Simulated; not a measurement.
# SiC (Moissanite 3C, F-43m) under biaxial strain in the (001) plane, part 3 of 3

Wanted: the shifts of the zone-centre modes of SiC (Moissanite 3C, F-43m) with strain.

DFT PBE, scalar-relativistic, plane waves, PAW; PAW set soft_1.

So far, highest optical mode at the zone centre (no LO-TO term) (cm⁻¹): step 4 (modes at rest) 775; step 6 (strain 4 %) 728.

**7. Relaxation of a member: biaxial strain of -4 % in the (001) plane**

The cell takes a biaxial strain of -4 % in the (001) plane. The strained lengths are held, while the rest of the cell and the atoms relax.

input.yaml

```yaml
crystal:
  lattice:
    - [0.0, 2.1022621204, 2.2322015329]
    - [2.1022621204, 0.0, 2.2322015329]
    - [2.1022621204, 2.1022621204, 0.0]
  atoms:
    - { symbol: C, position: [0.75, 0.75, 0.75] }
    - { symbol: Si, position: [0.0, 0.0, 0.0] }
  conventional_axes: [[-1, 1, 1], [1, -1, 1], [1, 1, -1]]
kpoints:
  mp_grid: { grid: [12, 12, 12] }
hamiltonian:
  xc: pbe
  pseudopotentials: { kind: paw, paw: { folder: soft_1 } }
scf:
  occupations: { method: gaussian, width: 0.02 }
output:
  forces: true
  stress: true
  eigenvalues: true
relax:
  adjacent_minimum: "off"
  f_tol: 0.001
  max_steps: 60
  cell: { stress_tol: 0.01, fix: [a, b, gamma] }
```

Started as:

```bash
dft run input.yaml --threads 4 --pin off --max-ram 10240MiB --backend cpu --events-out ev --progress --plain --runs-dir out
```

Numbers of over 12 decimals in the logs are rounded to 6 here.

The program printed:

```text
[...]
Crystal: 2 atoms, lattice volume = 19.730 Å³
Basis set: ecut = 420 eV, 371 PW (Γ), exchange–correlation on 48×48×40 points (8 copies of the dense FFT grid, shifted against one another)
Bands: 8, of which v1, the nominal top of the filled ones, is band 4 counted from 1 (3 counted from 0)
Symmetry: 8 space group operations
[...]
k-points: 163 of 1728 (time reversal used)
[...]
P = ⅓ Tr σ = 13.0757 GPa (130.757 kbar)
--- Band table (eV; the first three rows and the last of 163) ---
[...]
--- Relaxed structure (4 steps of the walk, 4 accepted, 2 SCFs on fresh bases) ---
[...]
cell:  # Å, volume = 19.8501 Å³
    - [0, 2.1022621204, 2.245741]
    - [2.1022621204, 0, 2.245741]
    - [2.1022621204, 2.1022621204, 0]
  atoms:
    - { symbol: C, position: [0.750000, 0.750000, 0.750000] }
    - { symbol: Si, position: [0, 0, 0] }
[key lines of the parts left out:]
SCF converged after 6 iterations
Free energy (F): -887.065801 eV
Fermi energy:    10.685155 eV
```

Wall time 6.1 s (4 threads of Arm Neoverse V1, shared host); peak memory 0.33 GiB; 22 s of CPU time.

The steps of the relaxation:

| step | energy less that of the first step (eV) | largest force component (eV/Å) | pressure (GPa) | volume (Å³) |
| --- | --- | --- | --- | --- |
| 1 | 0.0000 | 0.0000 | 14.74 | 19.73 |
| 2 | -0.0009 | 0.0000 | 13.62 | 19.81 |
| 3 | -0.0010 | 0.0000 | 13.08 | 19.85 |
| 4* | -0.0011 | 0.0000 | 13.09 | 19.85 |
| 5 | -0.0011 | 0.0000 | 13.08 | 19.85 |
| 6* | -0.0011 | 0.0000 | 13.08 | 19.85 |

Relaxation steps marked * repeat the geometry before them on a plane-wave basis chosen anew for their cell, so energy and pressure can jump there.

Forces are held to the 8 operations that the run works with; a distortion that breaks them can't arise in this run.

| conventional cell, symmetrised | before | after | change |
| --- | --- | --- | --- |
| a (Å) | 2.973 | 2.973 | -0.0 % |
| b (Å) | 2.973 | 2.973 | -0.0 % |
| c (Å) | 4.464 | 4.491 | +0.6 % |
| volume (Å³/atom) | 9.87 | 9.93 | +0.6 % |

Final coordinates:

```xyz
2
Lattice="0.0000 2.1023 2.2457 2.1023 0.0000 2.2457 2.1023 2.1023 0.0000" Properties=species:S:1:pos:R:3 pbc="T T T"
C     3.1534    3.1534    3.3686
Si    0.0000    0.0000    0.0000
```

Numbers from this step:

```
pressure          : 13.08 GPa
gap on the k-mesh : 0.9580 eV
volume per atom   : 9.925 Å³
```

The forces vanish by symmetry.

**8. Modes of this member: biaxial strain of -4 % in the (001) plane**

The zone-centre modes follow for biaxial strain of -4 % in the (001) plane, with the response to a field.

input.yaml, the sections that differ from step 7:

```yaml
crystal:
  lattice:
    - [0.0, 2.1022621204, 2.2457405111]
    - [2.1022621204, 0.0, 2.2457405111]
    - [2.1022621204, 2.1022621204, 0.0]
  atoms:
    - { symbol: C, position: [0.75, 0.75, 0.75] }
    - { symbol: Si, position: [0.0, 0.0, 0.0] }
scf:
  occupations: { method: fixed }
output:
  eigenvalues: true
phonons:
  method: dfpt
  dielectric: true
  rigid_motions: translations
# kpoints, hamiltonian: as in step 7
# relax: removed
```

The program printed:

```text
[...]
Crystal: 2 atoms, lattice volume = 19.850 Å³
Basis set: ecut = 420 eV, 371 PW (Γ), exchange–correlation on 48×48×48 points (8 copies of the dense FFT grid, shifted against one another)
Bands: 8, of which v1, the nominal top of the filled ones, is band 4 counted from 1 (3 counted from 0)
Symmetry: 8 space group operations
k-points: 868 of 1728 (irreducible under 1 space group operation, time reversal used)
[...]
optical modes at Γ + LO–TO along q̂ = [1.0000, 0.0000, 0.0000]:
      ω (cm⁻¹)  modes    IR ((D/Å)²/amu)
[...]
optical modes at Γ + LO–TO along q̂ = [0.0000, 1.0000, 0.0000]:
      ω (cm⁻¹)  modes    IR ((D/Å)²/amu)
[...]
832.25      1            22.2506
        990.84      1            20.2247
  optical modes at Γ + LO–TO along q̂ = [0.0000, 0.0000, 1.0000]:
      ω (cm⁻¹)  modes    IR ((D/Å)²/amu)
        814.35      2            40.4494
       1014.36      1            22.2506
[key lines of the parts left out:]
SCF converged after 8 iterations
Free energy (F): -887.065801 eV
Fermi energy:    10.205995 eV
```

Run time: 33 s. Hardware: 4 threads; peak memory 0.92 GiB.

This step gave:

```
sum-rule residual before enforcement                    : 1.26e-4 eV/Å²
miss of the charge sum rule                             : 6.28e-4 e
estimated error of the dielectric tensor                : 0.01987
estimated error of the Born charges                     : 0.009836 e
highest optical mode at the zone centre (no LO-TO term) : 832.2 cm⁻¹
lowest optical zone-centre mode                         : 814.4 cm⁻¹
mean high-frequency dielectric constant                 : 6.917
largest Born charge (third of the trace)                : -2.760 e
mean static dielectric constant                         : 10.25
top of the zone-centre spectrum with the field          : 1014 cm⁻¹
```

Without the LO-TO term. Patterns of degenerate modes are one choice out of their space. The modes at Γ (shares of kinetic energy by element, %):

| mode | frequency (cm⁻¹) | symmetry | C % | Si % |
| --- | --- | --- | --- | --- |
| 1 | 0.0 | acoustic | 30 | 70 |
| 2 | 0.0 | acoustic | 30 | 70 |
| 3 | 0.0 | acoustic | 30 | 70 |
| 4 | 814.4 | E | 70 | 30 |
| 5 | 814.4 | E | 70 | 30 |
| 6 | 832.2 | B2 | 70 | 30 |

Transverse modes. Lines of the infrared spectrum (strongest = 100):

| position (cm⁻¹) | label | relative intensity |
| --- | --- | --- |
| 814 | E | 100 |
| 832 | B2 | 55 |

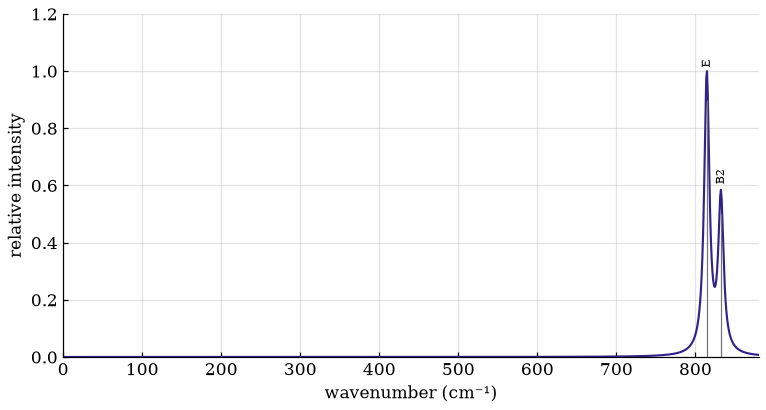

The infrared spectrum, broadened with Lorentzians of width 8 cm⁻¹; bars mark the lines.

Without the LO-TO term the lowest optical mode is real, 814 cm⁻¹, and the highest lies at 832.2 cm⁻¹.

Between step 4 and this run (strain -4 %) the value for the highest optical mode at the zone centre (no LO-TO term) moves from 775 cm⁻¹ to 832 cm⁻¹ (+7 %).

**9. All members side by side**

The members are set side by side, also those not shown above.

Stress is positive in compression; energies are extrapolated to zero smearing, and E0 is that at rest; the axis is the normal of the plane; the edges not held and the atoms are relaxed in each cell. State of the crystal along the series:

| strain (%) | in-plane stress (GPa) | free strain along [001] (%) | E - E0 (meV/atom) | gap on mesh (eV) | ε∞ along the axis | ε∞ across the axis, mean | ε0 along the axis | ε0 across the axis, mean | largest Born charge in size, a third of the trace (e) | top mode with the field, highest of q along x, y and z (cm⁻¹) |
| --- | --- | --- | --- | --- | --- | --- | --- | --- | --- | --- |
| -4 | 19.61 | 2.552 | 48.57 | 0.958 | 7.109 | 6.821 | 10.56 | 10.1 | 2.76 | 1014 |
| -3 | 14.2 | 1.934 | 26.76 | 1.068 | 7.069 | 6.854 | 10.5 | 10.14 | 2.743 | 996.1 |
| -2 | 9.136 | 1.303 | 11.65 | 1.172 | 7.038 | 6.894 | 10.46 | 10.2 | 2.727 | 978.3 |
| -1 | 4.412 | 0.6584 | 2.849 | 1.274 | 7.015 | 6.943 | 10.42 | 10.28 | 2.714 | 960.9 |
| 0 | -1.62e-4 | 0 | 0 | 1.373 | 7.001 | 7.001 | 10.39 | 10.39 | 2.702 | 943.9 |
| 1 | -4.121 | -0.6732 | 2.735 | 1.214 | 6.995 | 7.068 | 10.37 | 10.52 | 2.693 | 931.8 |
| 2 | -7.972 | -1.361 | 10.73 | 1.063 | 6.997 | 7.144 | 10.36 | 10.67 | 2.687 | 919.5 |
| 3 | -11.57 | -2.065 | 23.66 | 0.9193 | 7.009 | 7.231 | 10.36 | 10.85 | 2.682 | 907.1 |
| 4 | -14.94 | -2.783 | 41.23 | 0.7826 | 7.029 | 7.328 | 10.37 | 11.06 | 2.68 | 894.5 |

Without the LO-TO term; optical modes are counted from below at rest and tracked from member to member by their patterns, and modes that stay within 0.3 cm⁻¹ of each other stand once; labels, where given, are those at rest; the edges not held and the atoms are relaxed in each cell. Optical modes along the series:

| strain (%) | optical mode 1 T2, singlet (cm⁻¹) | optical mode 2 T2, doublet (cm⁻¹) |
| --- | --- | --- |
| -4 | 832.2 | 814.4 |
| -3 | 817.2 | 805.2 |
| -2 | 802.7 | 795.6 |
| -1 | 788.6 | 785.5 |
| 0 | 774.9 | 774.9 |
| 1 | 761.7 | 763.9 |
| 2 | 748.9 | 752.4 |
| 3 | 736.5 | 740.5 |
| 4 | 724.6 | 728.1 |

Value and slope at zero strain of a cubic (a lower polynomial where under five rows exist) through the rows within 2 % of rest. Slopes at rest:

| mode | frequency (cm⁻¹) | shift per percent of strain (cm⁻¹) | shift per GPa of compressive stress (cm⁻¹) |
| --- | --- | --- | --- |
| optical mode 1 T2, singlet | 774.9 | -13.43 | 3.15 |
| optical mode 2 T2, doublet | 774.9 | -10.8 | 2.53 |

**10. Outcome**

```yaml
members: 9
highest_optical_mode_at_the_zone_centre_no_lo_to_term_at_rest: 774.9 cm⁻¹
biaxial_modulus_in_the_001_plane: 426 GPa
optical_mode_1_t2_singlet_shift_per_percent: -13.43 cm⁻¹
optical_mode_2_t2_doublet_shift_per_percent: -10.80 cm⁻¹
```

The stress changes by 4.26 GPa for each percent, a biaxial modulus of 426 GPa in the (001) plane. For each percent the free edge responds with -0.67 %. The strain lowers the symmetry: the level at 774.9 cm⁻¹ splits, into 832.2 and 814.4 cm⁻¹ at -4 %. The fastest shift in the table of slopes is -13.4 cm⁻¹ for each percent (optical mode 1 T2, singlet), or 3.1 cm⁻¹ for each GPa of compressive stress. For small strain, the measured shift of a line that Raman or infrared light can see, divided by its slope, estimates the stress, if the state of stress is of this kind. For infrared-active modes these slopes hold for the transverse lines; longitudinal ones carry the field and shift otherwise. These are harmonic frequencies at zero temperature: anharmonic shifts, linewidths and thermal expansion are left out. Only the zone centre was solved, so an instability at another wavevector cannot show here.

[Logs are printed without paths, hosts, clocks, repeated set-up lines and the standing remarks that a program may print on its own settings, such as how far it seeks lower states.]

[Hosts, paths, dates, database ids (printed as entryN), source tags and the programs' standing remarks are cut or masked in the printed files.]
